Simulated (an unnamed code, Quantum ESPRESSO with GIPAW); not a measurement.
# 19F and 39K NMR of KRb2InF6, calculated

Wanted: NMR shieldings and quadrupolar couplings for each site of KRb2InF6.

Program: Quantum ESPRESSO with GIPAW 8.0dev (patched build). Level of theory: DFT, PBEsol, plane-wave PAW (pslibrary 1.0.0 recipes), scalar-relativistic, GIPAW; a patched development version of the program. Results are calculated unless marked as measured.

## 1. The structure

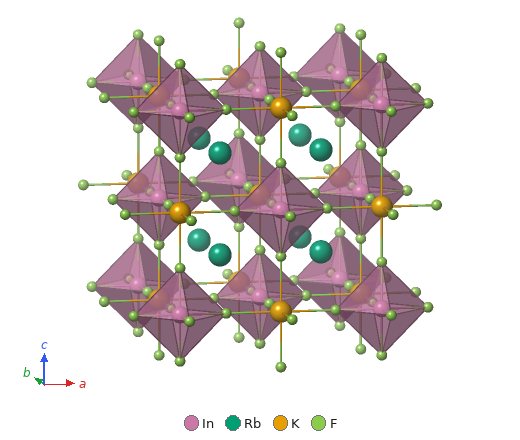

The cell as given, slightly off an axis (indium pink, rubidium teal, potassium orange, fluorine green). This picture shows the conventional cell, with its axes. Some periodic images of atoms are drawn too.

Structure file:

```cif
data_structure
_symmetry_space_group_name_H-M 'Fm-3m'
_symmetry_Int_Tables_number 225
_cell_length_a 9.0910
_cell_length_b 9.0910
_cell_length_c 9.0910
_cell_angle_alpha 90.000
_cell_angle_beta 90.000
_cell_angle_gamma 90.000
_cell_volume 751.34
loop_
_atom_site_label
_atom_site_type_symbol
_atom_site_symmetry_multiplicity
_atom_site_Wyckoff_symbol
_atom_site_fract_x
_atom_site_fract_y
_atom_site_fract_z
_atom_site_occupancy
In1 In 4 a 0.00000 0.00000 0.00000 1
Rb1 Rb 8 c 0.25000 0.25000 0.75000 1
K1 K 4 b 0.50000 0.00000 0.00000 1
F1 F 24 e 0.50000 0.27144 0.00000 1
```

The cell is an entry of the Crystallography Open Database; it need not be the form that is stable at ambient conditions.

This structure had its atoms relaxed beforehand (DFT, PBEsol, plane-wave PAW (pslibrary 1.0.0 recipes), Quantum ESPRESSO with GIPAW), starting from the database entry, since shieldings follow bond lengths closely.

## 2. Ground state

First the ground state. The response equations take the occupied wavefunctions as exact, so conv_thr is set much tighter than for an energy. No empty states are asked for: the response is solved without them. The mesh has a spacing of 0.30 Å⁻¹ at most. The PAW files were made with ld1.x from the pslibrary 1.0.0 recipes, with GIPAW reconstruction switched on (the recipe of F slightly mended, as the packaged one fails to give a sound file).

scf.in reads:

```
&control
  calculation = 'scf'
  prefix = 'x'
  outdir = './tmp/'
  pseudo_dir = './'
/
&system
  ibrav = 0
  nat = 10
  ntyp = 4
  ecutwfc = 55
  ecutrho = 330
  nbnd = 41
/
&electrons
  conv_thr = 1.0d-10
  mixing_beta = 0.7
  electron_maxstep = 100
/
ATOMIC_SPECIES
  In 114.818 In.pbesol-dn-kjpaw_psl.1.0.0-gipaw.UPF
  Rb 85.468 Rb.pbesol-spn-kjpaw_psl.1.0.0-gipaw.UPF
  K 39.098 K.pbesol-spn-kjpaw_psl.1.0.0-gipaw.UPF
  F 18.998 F.pbesol-n-kjpaw_psl.1.0.0-gipaw.UPF
CELL_PARAMETERS angstrom
  0.00000000 4.54551500 4.54551500
  4.54551500 0.00000000 4.54551500
  4.54551500 4.54551500 0.00000000
ATOMIC_POSITIONS crystal
  In -0.00000000 -0.00000000 0.00000000
  Rb 0.75000000 0.75000000 0.75000000
  Rb 0.25000000 0.25000000 0.25000000
  K 0.50000000 0.50000000 0.50000000
  F 0.77143966 0.22856034 0.77143966
  F 0.22856034 0.77143966 0.22856034
  F 0.22856034 0.77143966 0.77143966
  F 0.77143966 0.22856034 0.22856034
  F 0.77143966 0.77143966 0.22856034
  F 0.22856034 0.22856034 0.77143966
K_POINTS automatic
  4 4 4 0 0 0
```

The run is started by

```bash
> mpirun -np 4 pw.x -nk 4 -in scf.in > scf.out
```

The program printed:

```text
using ibrav=0 with symmetry is DISCOURAGED, use correct ibrav instead

     bravais-lattice index     =            0
     lattice parameter (alat)  =      12.1478  a.u.
     unit-cell volume          =    1267.5815 (a.u.)^3
     number of atoms/cell      =           10
     number of atomic types    =            4
     number of electrons       =        82.00
     number of Kohn-Sham states=           41
     kinetic-energy cutoff     =      55.0000  Ry
     charge density cutoff     =     330.0000  Ry
     scf convergence threshold =      1.0E-10
     mixing beta               =       0.7000
     number of iterations used =            8  plain     mixing
     Exchange-correlation= SLA-PW-PSX-PSC
                           (   1   4  10   8   0   0   0)
[...]
In               13.00   114.81800     In( 1.00)
     Rb                9.00    85.46800     Rb( 1.00)
     K                 9.00    39.09800     K ( 1.00)
     F                 7.00    18.99800     F ( 1.00)

     48 Sym. Ops., with inversion, found
[...]
number of k points=     8
[...]
Dense  grid:   128277 G-vectors     FFT dimensions: (  72,  72,  72)

     Smooth grid:    70049 G-vectors     FFT dimensions: (  60,  60,  60)

     Check: negative core charge=   -0.000002

     Initial potential from superposition of free atoms

     starting charge      81.9339, renormalised to      82.0000
     Starting wfcs are   57 randomized atomic wfcs

     Self-consistent Calculation

     iteration #  1     ecut=    55.00 Ry     beta= 0.70
     Davidson diagonalization with overlap
     ethr =  1.00E-02,  avg # of iterations =  1.0

     total energy              =   -1342.05875192 Ry
     estimated scf accuracy    <       1.34868964 Ry

     iteration #  2     ecut=    55.00 Ry     beta= 0.70
     Davidson diagonalization with overlap
     ethr =  1.64E-03,  avg # of iterations =  3.0

     total energy              =   -1342.39982213 Ry
     estimated scf accuracy    <       1.77955910 Ry

     iteration #  3     ecut=    55.00 Ry     beta= 0.70
     Davidson diagonalization with overlap
     ethr =  1.64E-03,  avg # of iterations =  3.0

     total energy              =   -1342.73525702 Ry
     estimated scf accuracy    <       0.00665372 Ry

[...]
total energy              =   -1342.73967773 Ry
[...]
iteration # 11     ecut=    55.00 Ry     beta= 0.70
     Davidson diagonalization with overlap
     ethr =  1.09E-12,  avg # of iterations =  2.1

     total energy              =   -1342.73967773 Ry
     estimated scf accuracy    <          1.1E-10 Ry

     iteration # 12     ecut=    55.00 Ry     beta= 0.70
     Davidson diagonalization with overlap
     ethr =  1.38E-13,  avg # of iterations =  3.0

     End of self-consistent calculation
     [one-electron energies left out]

!    total energy              =   -1342.73967773 Ry
     total all-electron energy =    -26074.517282 Ry
     estimated scf accuracy    <          2.5E-11 Ry

     The total energy is the sum of the following terms:
     one-electron contribution =    -278.31153169 Ry
     hartree contribution      =     189.96606347 Ry
     xc contribution           =    -152.42464933 Ry
     ewald contribution        =    -359.13112355 Ry
     one-center paw contrib.   =    -742.83843664 Ry

     convergence has been achieved in  12 iterations
[...]
JOB DONE.
```

Elapsed: 37 s, on 4 MPI ranks of Arm Neoverse V2, shared host; peak memory 1.1 GiB.

It converged in 12 cycles to an estimated accuracy of 3e-11 Ry, on 8 irreducible k-points.

## 3. GIPAW: job nmr

A uniform field breaks periodicity, so gipaw.x applies it as a wave of small q and takes the limit. It solves for the first-order states, builds the induced current and gets the field at each nucleus by Biot–Savart; the PAW spheres add what the smooth waves miss near the nuclei. pawproj makes the reconstruction use the PAW data sets' own projectors.

nmr.in reads:

```
&inputgipaw
  job = 'nmr'
  prefix = 'x'
  tmp_dir = './tmp/'
  restart_mode = 'from_scratch'
  verbosity = 'low'
  q_gipaw = 0.01
  spline_ps = .true.
  conv_threshold = 1.0d-11
  use_nmr_macroscopic_shape = .false.
  pawproj(1) = .true.
  pawproj(2) = .true.
  pawproj(3) = .true.
  pawproj(4) = .true.
/
```

The run is started by

```bash
> mpirun -np 4 gipaw.x -in nmr.in > nmr.out
```

The program printed:

```text
[banner, memory and clock lines left out]
[a note of our patched build left out]

     Parallelizing q-star over 1 images

     IMPORTANT: XC functional enforced from input :
     Exchange-correlation= PBESOL
                           (   1   4  10   8   0   0   0)
     Any further DFT definition will be discarded
     Please, verify this is what you really want

     Check: negative core charge=   -0.000002
[...]
projs nearly linearly dependent: l=0  n1,n2= 1, 2  s=  0.99580793
[...]
projs nearly linearly dependent: l=0  n1,n2= 1, 2  s=  0.99583929
[...]
alpha_pv=     49.6823 eV

     spline_ps is .false., expect some extrapolation errors

     q-space interpolation up to    66.00 Rydberg

     GIPAW job: nmr
     NMR macroscopic correction: no
[...]
Computing the magnetic susceptibility     isolve=0    ethr=  0.1000E-10
     Starting from scratch
     k-point #    1 of     8      pool #  1    cpu time:       1.9
[...]
End of magnetic susceptibility calculation

     f-sum rule (1st term):
           -73.9405          0.0000         -0.0000
             0.0000        -73.9405          0.0000
             0.0000          0.0000        -73.9405

     f-sum rule (2nd term):
            -2.3632         -0.0000          0.0000
             0.0000         -2.3632          0.0000
             0.0000          0.0000         -2.3632

     f-sum rule (should be   -76.2869):
           -76.3038          0.0000         -0.0000
             0.0000        -76.3038          0.0000
             0.0000          0.0000        -76.3038

[... susceptibilities left out ...]
     Contributions to the NMR chemical shifts: -------------------------------

     Macroscopic shape contribution in ppm:                    0.00
             0.0000          0.0000          0.0000
             0.0000          0.0000          0.0000
             0.0000          0.0000          0.0000

     Core contribution in ppm:

     Atom  1  In  pos: (  0.000000  0.000000  0.000000)  core sigma:        4925.03
     Atom  2  Rb  pos: (  1.060660  1.060660  1.060660)  core sigma:        3326.77
     Atom  3  Rb  pos: (  0.353553  0.353553  0.353553)  core sigma:        3326.77
     Atom  4  K   pos: (  0.707107  0.707107  0.707107)  core sigma:        1192.38
     Atom  5  F   pos: (  0.707107  1.090980  0.707107)  core sigma:         305.83
     Atom  6  F   pos: (  0.707107  0.323233  0.707107)  core sigma:         305.83
     Atom  7  F   pos: (  1.090980  0.707107  0.707107)  core sigma:         305.83
     Atom  8  F   pos: (  0.323233  0.707107  0.707107)  core sigma:         305.83
     Atom  9  F   pos: (  0.707107  0.707107  1.090980)  core sigma:         305.83
     Atom 10  F   pos: (  0.707107  0.707107  0.323233)  core sigma:         305.83

     Bare contribution in ppm:

     Atom  1  In  pos: (  0.000000  0.000000  0.000000)  bare sigma:          81.81
[...]
Atom  2  Rb  pos: (  1.060660  1.060660  1.060660)  bare sigma:         113.11
[...]
Atom  3  Rb  pos: (  0.353553  0.353553  0.353553)  bare sigma:         113.11
[...]
Atom  4  K   pos: (  0.707107  0.707107  0.707107)  bare sigma:         114.00
[...]
Atom  5  F   pos: (  0.707107  1.090980  0.707107)  bare sigma:          91.04
[...]
Atom  6  F   pos: (  0.707107  0.323233  0.707107)  bare sigma:          91.04
[...]
Atom  7  F   pos: (  1.090980  0.707107  0.707107)  bare sigma:          91.04
[...]
Atom  8  F   pos: (  0.323233  0.707107  0.707107)  bare sigma:          91.04
[...]
Atom  9  F   pos: (  0.707107  0.707107  1.090980)  bare sigma:          91.04
[...]
Atom 10  F   pos: (  0.707107  0.707107  0.323233)  bare sigma:          91.04
[...]
Diamagnetic contribution in ppm:

     Atom  1  In  pos: (  0.000000  0.000000  0.000000)  dia sigma:         102.71
[...]
Atom  2  Rb  pos: (  1.060660  1.060660  1.060660)  dia sigma:         -15.97
[...]
Atom  3  Rb  pos: (  0.353553  0.353553  0.353553)  dia sigma:         -15.97
[...]
Atom  4  K   pos: (  0.707107  0.707107  0.707107)  dia sigma:          -3.50
[...]
Atom  5  F   pos: (  0.707107  1.090980  0.707107)  dia sigma:          42.90
[...]
Atom  6  F   pos: (  0.707107  0.323233  0.707107)  dia sigma:          42.90
[...]
Atom  7  F   pos: (  1.090980  0.707107  0.707107)  dia sigma:          42.90
[...]
Atom  8  F   pos: (  0.323233  0.707107  0.707107)  dia sigma:          42.90
[...]
Atom  9  F   pos: (  0.707107  0.707107  1.090980)  dia sigma:          42.90
[...]
Atom 10  F   pos: (  0.707107  0.707107  0.323233)  dia sigma:          42.90
[...]
Paramagnetic contribution in ppm:

     Atom  1  In  pos: (  0.000000  0.000000  0.000000)  para sigma:         761.12
[...]
Atom  2  Rb  pos: (  1.060660  1.060660  1.060660)  para sigma:        -912.36
[...]
Atom  3  Rb  pos: (  0.353553  0.353553  0.353553)  para sigma:        -912.36
[...]
Atom  4  K   pos: (  0.707107  0.707107  0.707107)  para sigma:        -251.79
[...]
Atom  5  F   pos: (  0.707107  1.090980  0.707107)  para sigma:         187.91
[...]
Atom  6  F   pos: (  0.707107  0.323233  0.707107)  para sigma:         187.91
[...]
Atom  7  F   pos: (  1.090980  0.707107  0.707107)  para sigma:         187.91
[...]
Atom  8  F   pos: (  0.323233  0.707107  0.707107)  para sigma:         187.91
[...]
Atom  9  F   pos: (  0.707107  0.707107  1.090980)  para sigma:         187.91
[...]
Atom 10  F   pos: (  0.707107  0.707107  0.323233)  para sigma:         187.91
[...]
Paramagnetic US occ-occ contribution in ppm:

     Atom  1  In  pos: (  0.000000  0.000000  0.000000)  para_oo sigma:         -19.55
[...]
Atom  2  Rb  pos: (  1.060660  1.060660  1.060660)  para_oo sigma:          -1.56
[...]
Atom  3  Rb  pos: (  0.353553  0.353553  0.353553)  para_oo sigma:          -1.56
[...]
Atom  4  K   pos: (  0.707107  0.707107  0.707107)  para_oo sigma:          -3.00
[...]
Atom  5  F   pos: (  0.707107  1.090980  0.707107)  para_oo sigma:           0.06
[...]
Atom  6  F   pos: (  0.707107  0.323233  0.707107)  para_oo sigma:           0.06
[...]
Atom  7  F   pos: (  1.090980  0.707107  0.707107)  para_oo sigma:           0.06
[...]
Atom  8  F   pos: (  0.323233  0.707107  0.707107)  para_oo sigma:           0.06
[...]
Atom  9  F   pos: (  0.707107  0.707107  1.090980)  para_oo sigma:           0.06
[...]
Atom 10  F   pos: (  0.707107  0.707107  0.323233)  para_oo sigma:           0.06
[...]
Paramagnetic US L_R Q_R contribution in ppm:

     Atom  1  In  pos: (  0.000000  0.000000  0.000000)  para_lq sigma:       -2396.17
[...]
Atom  2  Rb  pos: (  1.060660  1.060660  1.060660)  para_lq sigma:         720.39
[...]
Atom  3  Rb  pos: (  0.353553  0.353553  0.353553)  para_lq sigma:         720.39
[...]
Atom  4  K   pos: (  0.707107  0.707107  0.707107)  para_lq sigma:          99.61
[...]
Atom  5  F   pos: (  0.707107  1.090980  0.707107)  para_lq sigma:        -327.13
[...]
Atom  6  F   pos: (  0.707107  0.323233  0.707107)  para_lq sigma:        -327.13
[...]
Atom  7  F   pos: (  1.090980  0.707107  0.707107)  para_lq sigma:        -327.13
[...]
Atom  8  F   pos: (  0.323233  0.707107  0.707107)  para_lq sigma:        -327.13
[...]
Atom  9  F   pos: (  0.707107  0.707107  1.090980)  para_lq sigma:        -327.13
[...]
Atom 10  F   pos: (  0.707107  0.707107  0.323233)  para_lq sigma:        -327.13
[...]
Total NMR chemical shifts in ppm: ---------------------------------------
     (adopting the Simpson convention for anisotropy and asymmetry)-----------

     Atom  1  In  pos: (  0.000000  0.000000  0.000000)  Total sigma:        3454.94
          3454.9435         -0.0000         -0.0000
            -0.0000       3454.9435         -0.0000
            -0.0000         -0.0000       3454.9435

     In      1    anisotropy:     -0.00    eta:    0.0000
[...]
Atom  2  Rb  pos: (  1.060660  1.060660  1.060660)  Total sigma:        3230.38
          3230.3813         -0.0000          0.0000
            -0.0000       3230.3813         -0.0000
             0.0000         -0.0000       3230.3813

     Rb      2    anisotropy:      0.00    eta:    0.0000
[...]
Atom  3  Rb  pos: (  0.353553  0.353553  0.353553)  Total sigma:        3230.38
[... its tensor is left out ...]
     Atom  4  K   pos: (  0.707107  0.707107  0.707107)  Total sigma:        1147.70
          1147.7026          0.0000          0.0000
            -0.0000       1147.7026          0.0000
             0.0000          0.0000       1147.7026

     K       4    anisotropy:      0.00    eta:    0.0000
[...]
Atom  5  F   pos: (  0.707107  1.090980  0.707107)  Total sigma:         300.60
           267.5768         -0.0000          0.0000
             0.0000        366.6507         -0.0000
             0.0000          0.0000        267.5768

     F       5    anisotropy:     99.07    eta:    0.0000
[...]
Atom  6  F   pos: (  0.707107  0.323233  0.707107)  Total sigma:         300.60
[... its tensor is left out ...]
     Atom  7  F   pos: (  1.090980  0.707107  0.707107)  Total sigma:         300.60
[... its tensor is left out ...]
     Atom  8  F   pos: (  0.323233  0.707107  0.707107)  Total sigma:         300.60
[... its tensor is left out ...]
     Atom  9  F   pos: (  0.707107  0.707107  1.090980)  Total sigma:         300.60
[... its tensor is left out ...]
     Atom 10  F   pos: (  0.707107  0.707107  0.323233)  Total sigma:         300.60
[... its tensor is left out ...]
```

It took 6.1 min on 4 MPI ranks; peak memory 0.63 GiB.

The f-sum rule is met to 0.017 of 76.3 (0.02 %). Converged shieldings require that this miss be small, but a small miss does not prove them.

From the symmetric part of each tensor, with principal values σ11 ≤ σ22 ≤ σ33: σ_iso is their mean, the span is σ33 − σ11 and the skew 3(σ_iso − σ22)/span. (gipaw.x prints an anisotropy in another convention.)

```
site  atom no.  atoms in cell  σ_iso (ppm)  span (ppm)  skew
  In         1              1         3455           0     -
  Rb         2              2         3230           0     -
   K         4              1       1147.7         0.0     -
   F         5              6        300.6        99.1  1.00
```

The macroscopic shape term is switched off. For a spherical sample the valence susceptibility of this run would add about 9 ppm to every site, a rough estimate, since the susceptibility converges slowly and lacks part of the PAW terms. Differences within the crystal don't depend on it, but shieldings of different compounds can't be compared to better than a few ppm without it.

In, Rb and K sit on cubic site symmetry, where the tensor must be isotropic. An axis of order three or more runs through F, so two principal values coincide and the skew is ±1. In this run the largest span is that of F (site symmetry 4mm), with principal values 267.6, 267.6 and 366.7 ppm.

How the isotropic values are made up (ppm). The core part is that of the free atom's core; bare is the current of the smooth valence states; the last two are what the PAW spheres add to the diamagnetic and the paramagnetic current:

```
site    core   bare  reconstruction, dia  reconstruction, para
  In  4925.0   81.8                102.7               -1654.6
  Rb  3326.8  113.1                -16.0                -193.5
   K  1192.4  114.0                 -3.5                -155.2
   F   305.8   91.0                 42.9                -139.2
```

The quadrupolar nuclei (39K, 87Rb and 115In) sit on sites where the field gradient vanishes by symmetry, so they have no quadrupolar coupling.

## 4. NMR parameters by site

A shielding is counted from the bare nucleus and a shift from a reference compound, with the opposite sign. A fitted line does better than one reference, as its slope takes up part of the functional's error.

To turn shieldings into shifts, lines fitted to measured solids are used. 19F: δ = (90.6 − σ) / 1.258, zero at CFCl3, fitted to 14 measured values, from BaF2, BaLiF3, CdF2, InF3, K3YF6, KF, LiF, MgF2 and NaF and others, with a scatter of 7.1 ppm r.m.s. (CaF2, LaF3 and ScF3 fall off this line, as semilocal functionals put their cations' empty d or f shells too low, and are left out), on σ without the shape term. Kinds of site that fitted badly were split off after the misses were seen, so the scatter is that of the points kept.

Covalently bonded atoms count as neighbours within 1.18 times the sum of their radii. Otherwise a cation's neighbours lie within 1.2 times its shortest bond (1.3 for large cations, each anion's radius taken off where they differ), and an anion's are the cations that count it.

```
site  atom no.  atoms in cell     surroundings     bonds (Å)  δ_iso (ppm)
  In         1              1             InF6         2.078            -
  Rb         2              2            RbF12         3.220            -
   K         4              1              KF6         2.468            -
   F         5              6  bound to InKRb4  2.08 to 3.22       -167.0
```

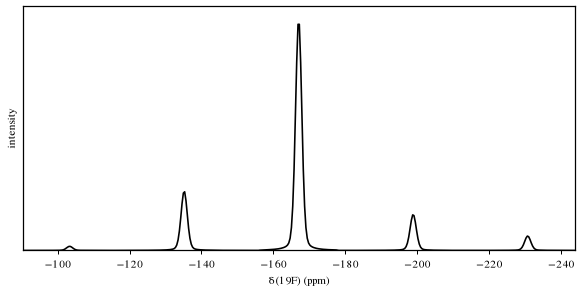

Simulated spectrum: 19F MAS at 30 kHz, 23.5 T (941.8 MHz), lines broadened by 2 ppm; rigid lattice, with dipolar and J couplings left out. Lines over 1.5 % of the strongest (ppm: area): -103.3: 0.02, -135.2: 0.26, -167.0: 1.00, -198.9: 0.16, -230.7: 0.06. Spinning sidebands lie 31.9 ppm apart.

## 5. Results

| Property | Result |
| --- | --- |
| 19F shift | -167.0 ppm |
| 39K shielding without shape term | 1147.7 ppm |
| 87Rb shielding without shape term | 3230 ppm |
| 115In shielding without shape term | 3455 ppm |

**Reading.** 19F has one site (bound to InKRb4), with isotropic shift -167.0 ppm. No sound run at another cutoff or mesh is at hand, so convergence rests on the f-sum rule and on experience with these files. Spin-orbit coupling is missing, which matters for In and for the light atoms bound to such centres. The scalar-relativistic files are used with non-relativistic response operators, which weighs most on the heavy atoms' own shieldings. This build of gipaw.x prints that it is not audited and that its numbers are no references by themselves. It also reports spline_ps as false although the input sets it; why was not traced. The field gradients use PAW files made for PBE.

[Banner, clock, file and message-heading lines were taken out of the pw.x and gipaw.x logs.]

[Logs are printed without paths, hosts, clocks, repeated set-up lines and the standing remarks that a program may print on its own settings, such as how far it seeks lower states.]

[Hosts, paths, dates, database ids (printed as entryN), source tags and the programs' standing remarks are cut or masked in the printed files.]

[Where no reference line passes its bar on scatter, no shift is given, so a measured shift of this compound may stand uncompared.]
